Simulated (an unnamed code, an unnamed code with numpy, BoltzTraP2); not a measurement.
# What limits the mobility in BAs

Wanted: Fröhlich constants, polaron energies and a first estimate of mobilities in BAs.

Program: the unnamed code. Level of theory: DFT LDA, scalar-relativistic, plane waves, PAW. Results are calculated unless marked as measured.

Experimental background.

“Basic Physical Properties of Cubic Boron Arsenide” (2019, arxiv:1911.11281) reports for BAs, zinc blende, by UV-visible absorption (single crystal grown by chemical vapor transport, 300 K): band gap (indirect optical gap from absorption edge) 1.82 eV [room-temperature optical absorption edge, not a zero-temperature fundamental gap].

## (1) Starting point

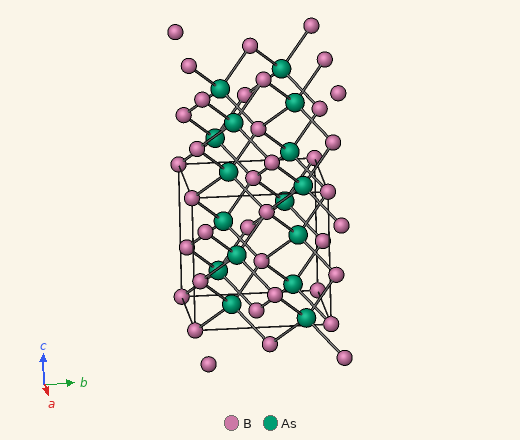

The cell as given, slightly off an axis (boron pink, arsenic teal). 2×1×2 cells are drawn. This picture shows the conventional cell, with its axes. Bonds to atoms that aren't drawn are left out. Some periodic images of atoms are drawn too.

Coordinates:

```cif
data_structure
_symmetry_space_group_name_H-M 'P 1'
_symmetry_Int_Tables_number 1
_cell_length_a 3.3778
_cell_length_b 3.3778
_cell_length_c 3.3778
_cell_angle_alpha 60.000
_cell_angle_beta 60.000
_cell_angle_gamma 60.000
_cell_volume 27.25
loop_
_atom_site_label
_atom_site_type_symbol
_atom_site_fract_x
_atom_site_fract_y
_atom_site_fract_z
_atom_site_occupancy
B1 B 0.00000 0.00000 0.00000 1
As2 As 0.75000 0.75000 0.75000 1
```

## (2) Run at the given cell

The cell keeps its given size, so that the results do not carry the functional's error in volume. Symmetry or small forces leave the ions in place.

File input.yaml:

```yaml
crystal:
  lattice:
    - [0.0, 2.3885, 2.3885]
    - [2.3885, 0.0, 2.3885]
    - [2.3885, 2.3885, 0.0]
  atoms:
    - { symbol: B, position: [0.0, 0.0, 0.0] }
    - { symbol: As, position: [0.75, 0.75, 0.75] }
kpoints:
  mp_grid: { grid: [10, 10, 10] }
hamiltonian:
  xc: lda
scf:
  occupations: { method: gaussian, width: 0.02 }
output:
  forces: true
  stress: true
  eigenvalues: true
  populations: true
```

Launch:

```sh
> dft run input.yaml --threads 4 --pin off --max-ram 9216MiB --backend cpu --events-out ev --progress --plain --runs-dir out
```

Numbers of over 12 decimals in the logs are rounded to 6 here.

The log of the run:

```text
Engine: dft, aarch64-unknown-linux-gnu
Pseudopotentials: kind: paw
Pseudopotential: B, paw, valence charge 3, recommended cutoff 420 eV (normal), B.paw
Pseudopotential: As, paw, valence charge 15, recommended cutoff 420 eV (normal), As.paw
Functional definition: SPW92
  exchange = slater_x
  correlation = pw_c
Crystal: 2 atoms, lattice volume = 27.252 Å³
Basis set: ecut = 420 eV, 531 PW (Γ)
[...]
k-point 1: bands = [... 5 lower, -4.3873, 9.4512, 10.5398, 10.5398, 14.2244, 14.4895, 14.4895, 16.3644]
  k-point 2: bands = [... 5 lower, -3.9050, 7.0942, 9.9673, 9.9673, 14.0121, 15.2045, 15.2045, 17.9550]
  k-point 46: bands = [... 5 lower, -0.2925, 2.8551, 5.4769, 5.7304, 15.3352, 15.6152, 18.6440, 18.6775]
--- Löwdin populations: 2 sites ---
  site symbol       q [e]
     0      B      3.5644
     1     As     14.3988
  spilling = 0.002042 (of n_electrons = 18.000000)
[key lines of the parts left out:]
SCF converged after 6 iterations
Free energy (F): -4923.519197 eV
Fermi energy:    11.405163 eV
P = ⅓ Tr σ = -3.9275 GPa (-39.275 kbar)
```

Wall time 0.74 s (4 threads of Arm Neoverse V1, shared host); peak memory 0.3 GiB; 2.2 s of CPU time.

This step gave:

- free energy: -4923.5192 eV
- pressure: -3.928 GPa
- energy per atom: -2461.7596 eV
- volume per atom: 13.63 Å³
- VBM k: 0, 0, 0
- CBM k: 0, 0.4, 0.4
- gap on the ground-state mesh: 1.129 eV
- direct gap on the ground-state mesh: 3.253 eV

At this level the gap is 1.13 eV on the k-mesh of the self-consistent run, which can miss the band edges.

## (3) Curvature at the band edges

Central differences along 13 directions give the curvature at each extremum. Two step lengths are used, which the caption names.

input.yaml, the sections that differ from step 2:

```yaml
scf:
  occupations: { method: gaussian, width: 0.01 }
  n_extra_bands: 8
output:
  eigenvalues: true
  eigenstates:
    kpoints:
      - [0.0, 0.400286844, 0.400286844]
      - [0.0, 0.403327977, 0.403327977]
      - [0.003041133, 0.400286844, 0.403327977]
      - [0.003041133, 0.403327977, 0.400286844]
      - [0.002150406, 0.40243725, 0.404587655]
      - [-0.002150406, 0.40243725, 0.400286844]
      - [0.002150406, 0.404587655, 0.40243725]
      - [-0.002150406, 0.400286844, 0.40243725]
      [... 98 more points cut here ...]
checkpoint:
  read: start.run
  write: ck
  compress: false
  write_wavefunctions: false
  write_every: 100000
# crystal, kpoints, hamiltonian: as in step 2
```

The log of the run:

```text
[...]
Crystal: 2 atoms, lattice volume = 27.252 Å³
Basis set: ecut = 420 eV, 531 PW (Γ)
Bands: 17, of which v1, the nominal top of the filled ones, is band 9 counted from 1 (8 counted from 0)
Symmetry: 24 space group operations
[...]
k-points: 47 of 1000 (time reversal used)
[...]
--- Band table (eV; the first three rows and the last of 47) ---
  k-point 0: bands = [... 5 lower, -4.5508, 10.8406, 10.8406, 10.8406, 14.0938, 14.0938, 14.0938, 15.4874, ... 4 higher]
  k-point 1: bands = [... 5 lower, -4.3873, 9.4512, 10.5398, 10.5398, 14.2244, 14.4895, 14.4895, 16.3644, ... 4 higher]
  k-point 2: bands = [... 5 lower, -3.9050, 7.0942, 9.9673, 9.9673, 14.0121, 15.2045, 15.2045, 17.9550, ... 4 higher]
  k-point 46: bands = [... 5 lower, -0.2925, 2.8551, 5.4768, 5.7304, 15.3352, 15.6152, 18.6440, 18.6775, ... 4 higher]
[key lines of the parts left out:]
SCF converged after 2 iterations
Free energy (F): -4923.519197 eV
Fermi energy:    11.405250 eV
```

The job ended after 1.4 s (4 threads; peak memory 0.29 GiB; 4.7 s of CPU time).

Numbers from this step:

```
gap                             : 1.129 eV
least direct gap at the extrema : 3.253 eV
```

Principal masses from central differences at 0.008 and 0.03 1/Å; none where several bands meet, where no mass tensor could be fitted or where the gap at the point is too small for a parabola. Band extrema:

```
      band     point  k1      k2      k3  valleys in the zone  degeneracy  E - E_VBM (eV)  direct gap there (eV)  m1 (m_e)  m2 (m_e)  m3 (m_e)  DOS mass of one valley (m_e)  conductivity mass (m_e)  non-parabolicity (1/eV)
conduction  Γ-X 0.80   0  0.4003  0.4003                    6           1           1.129                  4.974     0.214     0.214      1.11                         0.371                    0.293                        -
   valence         Γ   0       0       0                    1           3               0                  3.253         -         -         -                             -                        -                        -
```

The refined gap is 1.129 eV, within a few meV of the value on the ground-state mesh. The valence top is threefold here, which spin–orbit coupling would split.

## (4) Deformation potentials

Levels of different cells share no zero. Differences between bands need none; single edges are taken against the potential at the nuclei and a deep semicore band.

This step: DFT LDA, scalar-relativistic, plane waves, PAW (unnamed code with numpy post-processing).

Numbers from this step:

```
bulk modulus                            : 131 GPa
conduction volume potential             : -0.461 eV, from the deepest semicore band
valence volume potential                : -1.328 eV, from the deepest semicore band
C11                                     : 269.7 GPa
C12                                     : 61.4 GPa
C44                                     : 147.6 GPa
shear deformation potential b           : -3.225 eV (Bir-Pikus, valence band at Γ)
shear deformation potential d           : -4.333 eV (Bir-Pikus, valence band at Γ)
Ξu of the Δ valleys                     : 12.98 eV, Herring-Vogt Xi_u of that conduction valley
effective acoustic potentials           : 8.23, 6.93 eV, electrons and holes, as the scattering model takes them: the volume part, with a shear part where a uniaxial potential or b and d were obtained; below cubic symmetry the r.m.s. over the strain directions that were run, each counted once
volume deformation potential of the gap : 0.866 eV, dE_gap/dlnV
pressure coefficient of the gap         : -6.6 meV/GPa
```

Central differences at +-0.005; hydro per unit volume strain; trig: xy = yz = xz; mean over a degenerate set; potential at the nuclei: smooth potential under a Gaussian of 0.2 Å, mean over atoms; neither reference gives absolute potentials. Deformation, by row:

```
strain        band     point  kx (Å⁻¹)  ky (Å⁻¹)  kz (Å⁻¹)  dE/d(strain), from the electrostatic potential at the nuclei (eV)  the same from the deepest semicore band (eV)  lowest branch less the mean (eV)  highest branch less the mean (eV)
 hydro  conduction  Γ-X 0.80     1.053         0         0                                                              1.558                                        -0.461                                 -                                  -
 hydro     valence         Γ         0         0         0                                                              0.691                                        -1.328                                 0                                  0
    zz  conduction  Γ-X 0.80     1.053         0         0                                                             -2.772                                        -4.779                                 -                                  -
    zz  conduction  Γ-X 0.80         0         0     1.053                                                              10.21                                         8.204                                 -                                  -
    zz     valence         Γ         0         0         0                                                              0.689                                        -1.318                             -6.45                              3.225
  trig  conduction  Γ-X 0.80     1.053         0         0                                                              0.053                                         0.048                                 -                                  -
  trig     valence         Γ         0         0         0                                                              0.007                                         0.002                            -15.01                              7.505
```

One per cent more volume, by uniform scaling, moves the gap of 1.13 eV by +9 meV.

## (5) Zone-centre phonons and dielectric response

The response to fields and displacements at Γ gives ε∞, the Born charges and the optical modes.

This step: DFT LDA, scalar-relativistic, plane waves, PAW (unnamed code).

input.yaml, the sections that differ from step 3:

```yaml
scf:
  occupations: { method: fixed }
output:
  eigenvalues: true
phonons:
  method: dfpt
  dielectric: true
  rigid_motions: translations
# crystal, kpoints, hamiltonian: as in step 3
# checkpoint: removed
```

The log of the run:

```text
[...]
Crystal: 2 atoms, lattice volume = 27.252 Å³
Basis set: ecut = 420 eV, 531 PW (Γ), exchange–correlation on 48×48×48 points (8 copies of the dense FFT grid, shifted against one another)
Bands: 13, of which v1, the nominal top of the filled ones, is band 9 counted from 1 (8 counted from 0)
[... 1 set-up line as in the run before ...]
k-points: 171 of 1000 (irreducible under 4 space group operations, time reversal used)
[...]
optical modes at Γ + LO–TO along q̂ = [1.0000, 0.0000, 0.0000]:
      ω (cm⁻¹)  modes    IR ((D/Å)²/amu)
[...]
optical modes at Γ + LO–TO along q̂ = [0.0000, 1.0000, 0.0000]:
      ω (cm⁻¹)  modes    IR ((D/Å)²/amu)
        680.20      2             1.0253
        683.21      1             0.5126
  optical modes at Γ + LO–TO along q̂ = [0.0000, 0.0000, 1.0000]:
      ω (cm⁻¹)  modes    IR ((D/Å)²/amu)
        680.20      2             1.0253
        683.21      1             0.5126
[key lines of the parts left out:]
SCF converged after 7 iterations
Free energy (F): -4923.519197 eV
Fermi energy:    10.840593 eV
```

The job ended after 15 s (4 threads; peak memory 0.53 GiB).

This step gave:

```yaml
cbm_k: 0.4, 0, 0.4
gamma_frequencies: 0, 0, 0, 680.2, 680.2, 680.2 cm⁻¹ (negative: imaginary), no LO-TO term
point_group: -43m
```

ε∞:

```
9.77 0.00 0.00
0.00 9.77 0.00
0.00 0.00 9.77
```

ε₀ (ions relaxed, fixed cell):

```
9.86 0.00 0.00
0.00 9.86 0.00
0.00 0.00 9.86
```

Born charge (rows field, columns displacement) (e), principal values of the symmetric part by kind of site:

```
atom  atoms with these values      low   middle     high     mean
  B1                        1  -0.4582  -0.4582  -0.4582  -0.4582
 As2                        1   0.4582   0.4582   0.4582   0.4582
```

In full for As2:

```
0.4582 0.0000 0.0000
0.0000 0.4582 0.0000
0.0000 0.0000 0.4582
```

Transverse modes. Infrared lines, with heights relative to the strongest:

```
position (cm⁻¹)  label  IR intensity ((D/A)^2/amu), degenerate modes summed, relative
            680     T2                                                            100
```

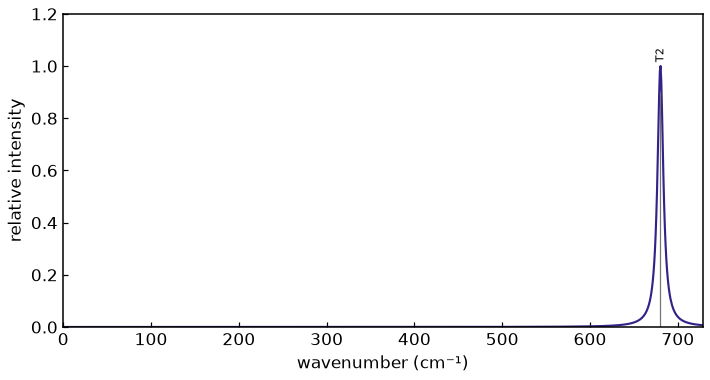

The infrared spectrum, broadened with Lorentzians of width 8 cm⁻¹; bars mark the lines.

No LO-TO term; unit eigenvectors of the mass-weighted matrix. The modes at Γ (shares of kinetic energy by element, %):

| mode | frequency (cm⁻¹) | symmetry | B % | As % |
| --- | --- | --- | --- | --- |
| 1 | 0.0 | T2 | 13 | 87 |
| 2 | 0.0 | T2 | 13 | 87 |
| 3 | 0.0 | T2 | 13 | 87 |
| 4 | 680.2 | T2 | 87 | 13 |
| 5 | 680.2 | T2 | 87 | 13 |
| 6 | 680.2 | T2 | 87 | 13 |

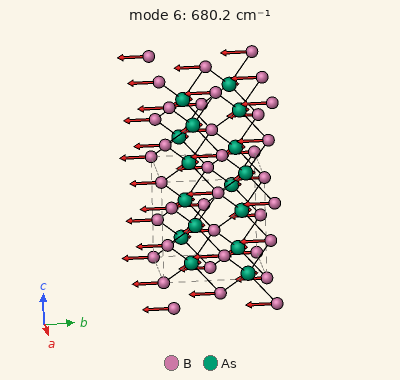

Displacement patterns of mode 6 at Γ; arrows are exaggerated. Bonds to atoms that aren't drawn are left out. 2×1×2 conventional cells are drawn. Some periodic images of atoms are drawn too.

The ions add only 0.09 to the dielectric constant, as the Born charges are small.

## (6) Polaron and mobility models

The masses and dielectric data now enter closed formulas: Feynman's polaron for polar coupling, and, with the potentials and the stiffness, relaxation times for acoustic, polar and impurity scattering.

This step: DFT LDA, scalar-relativistic, plane waves, PAW (unnamed code with numpy post-processing).

Numbers from this step:

```
electron hydrogenic level          : 41 meV, effective-mass donor or acceptor, conductivity mass and static constant
electron bohr radius               : 17.8 Å
hole hydrogenic level              : 39 meV, effective-mass donor or acceptor, conductivity mass and static constant
hole bohr radius                   : 18.7 Å
Fröhlich estimate of the gap shift : -1.2 meV, zero-point, weak-coupling estimate
Wannier exciton binding            : 20.3, 20 meV, with eps_inf and with eps_static
```

Parabolic valleys; elastic rates added, polar scattering with in-scattering (Rode's ladder). Electrons at 300 K, model:

```csv
n = N_ionised (cm^-3),mobility (cm²/Vs),|S| (uV/K),conductivity (S/cm),power factor (uW/cm K²)
1.00e15,3650,1075,0.584,0.674
1.00e16,3000,893,4.8,3.83
1.00e17,1790,727,28.7,15.2
1.00e18,740,565,119,37.8
1.00e19,340,363,545,71.7
1.00e20,251,149,4030,89.5
```

Parabolic valleys; elastic rates added, polar scattering with in-scattering (Rode's ladder). Holes at 300 K, model:

| n = N_ionised (cm^-3) | mobility (cm²/Vs) | \|S\| (uV/K) | conductivity (S/cm) | power factor (uW/cm K²) |
| --- | --- | --- | --- | --- |
| 1.00e15 | 4710 | 1024 | 0.755 | 0.792 |
| 1.00e16 | 3780 | 844 | 6.05 | 4.31 |
| 1.00e17 | 2140 | 680 | 34.3 | 15.8 |
| 1.00e18 | 830 | 518 | 133 | 35.7 |
| 1.00e19 | 350 | 320 | 562 | 57.3 |
| 1.00e20 | 195 | 124 | 3120 | 48.3 |

Isotropic Froehlich model, one effective LO mode; binding, v, w, mass and radius near 0 K, while the mobility takes v and w at 300 K. Polarons, by row:

| carrier | Froehlich alpha | alpha hw (meV) | Feynman binding energy (meV) | v | w | model mass v²/w² (band masses) | radius (Å) | Hellwarth mobility at 300 K (cm²/Vs) |
| --- | --- | --- | --- | --- | --- | --- | --- | --- |
| electron | 0.00695 | 0.589 | 0.591 | 2.95 | 2.95 | 1 | 341 | 32600 |
| hole | 0.00721 | 0.61 | 0.613 | 2.95 | 2.95 | 1 | 323 | 33100 |

300 K, model. Mobility against carriers; values in cm²/Vs:

```csv
carriers (cm^-3),"electron, mobility","hole, mobility"
1.0e15,3650,4710
1.0e16,3000,3780
1.0e17,1790,2140
1.0e18,740,830
1.0e19,340,350
1.0e20,251,195
```

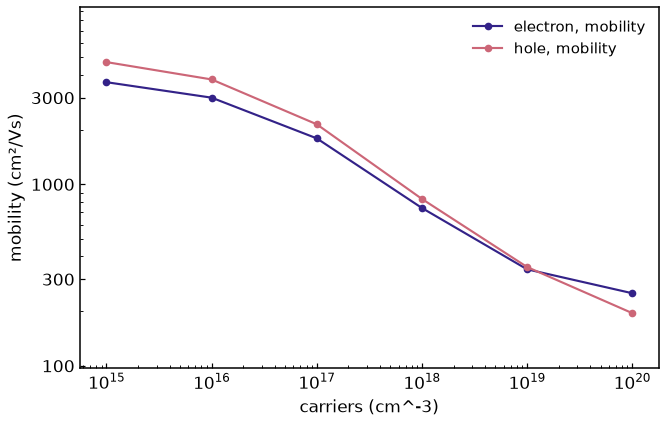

Mobility against carriers.

Models at n = N_ionised = 1e16 cm^-3; no intervalley or optical deformation scattering. The electron mobility by temperature; values in cm²/Vs:

```csv
temperature (K),Hellwarth polaron,acoustic,polar optical,impurity,total
100,8.9e6,21600,7.1e7,12600,6050
150,4.9e5,11700,2.8e6,20100,5420
200,1.2e5,7620,5.3e5,28200,4490
300,32600,4150,91200,46200,3000
400,17400,2690,35200,66000,2110
500,12000,1930,19400,87400,1570
700,7790,1160,9840,1.3e5,983
```

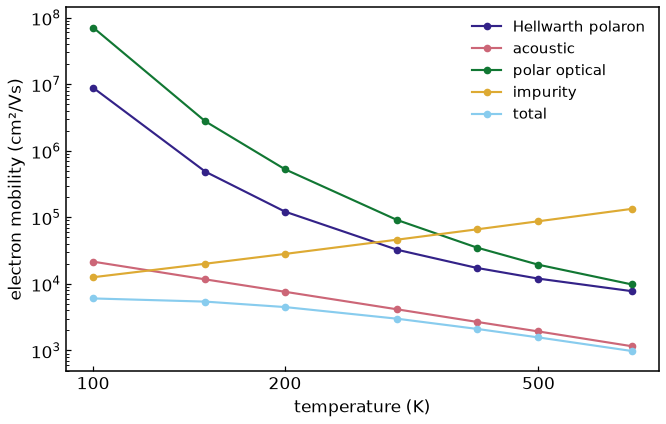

Electron mobility against temperature.

Models at n = N_ionised = 1e16 cm^-3; no intervalley or optical deformation scattering. Table of hole mobility by temperature; values in cm²/Vs:

```csv
temperature (K),Hellwarth polaron,acoustic,polar optical,impurity,total
100,9.0e6,28600,7.2e7,13600,7090
150,4.9e5,15600,2.8e6,21600,6590
200,1.2e5,10100,5.4e5,30400,5560
300,33100,5510,92300,49800,3780
400,17600,3580,35700,71300,2670
500,12200,2560,19700,94400,1990
700,7910,1550,9960,1.4e5,1250
```

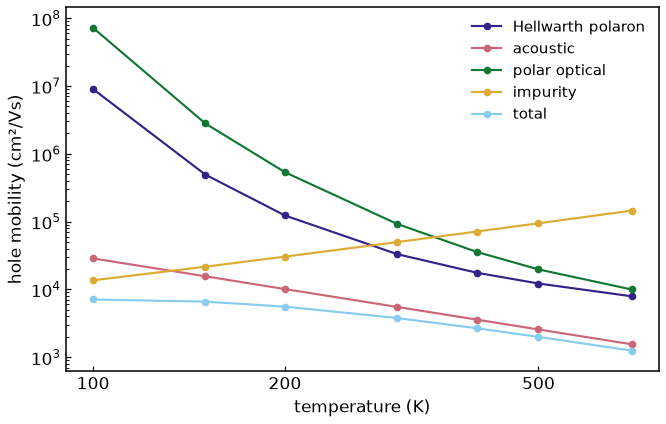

Hole mobility against temperature.

Formulas: α = (e²/4πε₀ħ)(1/ε∞ − 1/ε₀)√(m/2ħω) with the density-of-states mass of one valley; Feynman's variational v and w at temperature (Ōsaka), with Hellwarth's mobility on the conductivity mass; acoustic rate ∝ D² kT g(E)/C; Brooks–Herring impurities; elastic rates added at each energy, and the polar term solved with its in-scattering on Rode's ladder of energies E ± ħω; hydrogenic level 13.6 eV · m/ε₀² on the conductivity mass. The relaxation-time rows were computed again from the same inputs, since a first pass had left out the in-scattering and read low.

The models took:

| Item | Value |
| --- | --- |
| masses from | DFT LDA, scalar-relativistic, plane waves, PAW  |
| coupling from | DFT LDA, scalar-relativistic, plane waves, PAW  |
| ε∞ | 9.773  |
| ε static | 9.86  |
| LO energy | 84.71 meV, effective (Hellwarth-Biaggio B) |
| longitudinal modulus | 304.5 GPa |
| potential reference | deepest semicore band  |
| electron DOS mass | 0.371 m_e, one valley and band |
| electron conductivity mass | 0.293 m_e |
| electron valleys or bands | 6  |
| electron deformation potential | 8.23 eV (0.5 at least) |
| hole DOS mass | 0.399 m_e, one valley and band |
| hole conductivity mass | 0.279 m_e |
| hole valleys or bands | 3  |
| hole deformation potential | 6.93 eV (0.5 at least) |

## (7) Summary of results

```
electron polaron                           : α = 0.00695, binding 0.591 meV, Hellwarth mobility (polar modes) 32600 cm²/Vs at 300 K
hole polaron                               : α = 0.00721, binding 0.613 meV, Hellwarth mobility (polar modes) 33100 cm²/Vs at 300 K
electron mobility, model, 300 K, 1e17 cm⁻³ : 1790 cm²/Vs
hole mobility, model, 300 K, 1e17 cm⁻³     : 2140 cm²/Vs
electron hydrogenic level                  : 41 meV, effective-mass donor or acceptor, conductivity mass and static constant
electron bohr radius                       : 17.8 Å
hole hydrogenic level                      : 39 meV, effective-mass donor or acceptor, conductivity mass and static constant
hole bohr radius                           : 18.7 Å
Fröhlich estimate of the gap shift         : -1.2 meV, zero-point, weak-coupling estimate
Wannier exciton binding                    : 20.3, 20 meV, with eps_inf and with eps_static
```

**Reading.** The relaxation-time mobilities include in-scattering, computed again from the inputs after a first pass without it. Both carriers couple weakly to the polar modes (α under 1), and a band picture holds. Two models stand side by side: the polaron model dresses the carrier and counts polar modes alone, while the relaxation-time model keeps the bare mass and adds acoustic and impurity scattering, so their mobilities need not agree. Hellwarth's formula also reads low where kT is well under the phonon energy, by about 3kT/2ħω. For electrons at 300 K and 1e16 cm⁻³ the acoustic scattering limits the model's mobility. For holes at 300 K and 1e16 cm⁻³ the acoustic scattering limits the model's mobility. These are closed-form models on parabolic, isotropic bands, good for trends. They leave out intervalley, optical deformation and piezoelectric scattering, so where polar coupling is weak the mobilities can be several times too high, for holes up to ten times. Semilocal functionals usually give gaps that are too small, and light masses that are too light along with them. Spin–orbit coupling is left out, which can shift and split bands of the heavier elements. The cell is held at the given size, where this functional leaves a pressure of -3.9 GPa; gaps, masses and elastic constants belong to that cell.

Comparison with the measured values:

```
                 quantity  measured              LDA
band gap (least gap) (eV)      1.82  1.13 (-0.69 eV)
```

Measured values from arxiv:1911.11281 (2019).

**Verdict.** The band gap is off by -0.69 eV: a clear miss. Local and semilocal functionals usually give gaps below the measured ones. An optical gap can lie under the band gap by the exciton's binding. Zero-point and thermal motion shift the measured gap.

[Launcher and loader lines and one remark on files are left out of these logs.]

[Logs are printed without paths, hosts, clocks, repeated set-up lines and the standing remarks that a program may print on its own settings, such as how far it seeks lower states.]

[Hosts, paths, dates, database ids (printed as entryN), source tags and the programs' standing remarks are cut or masked in the printed files.]
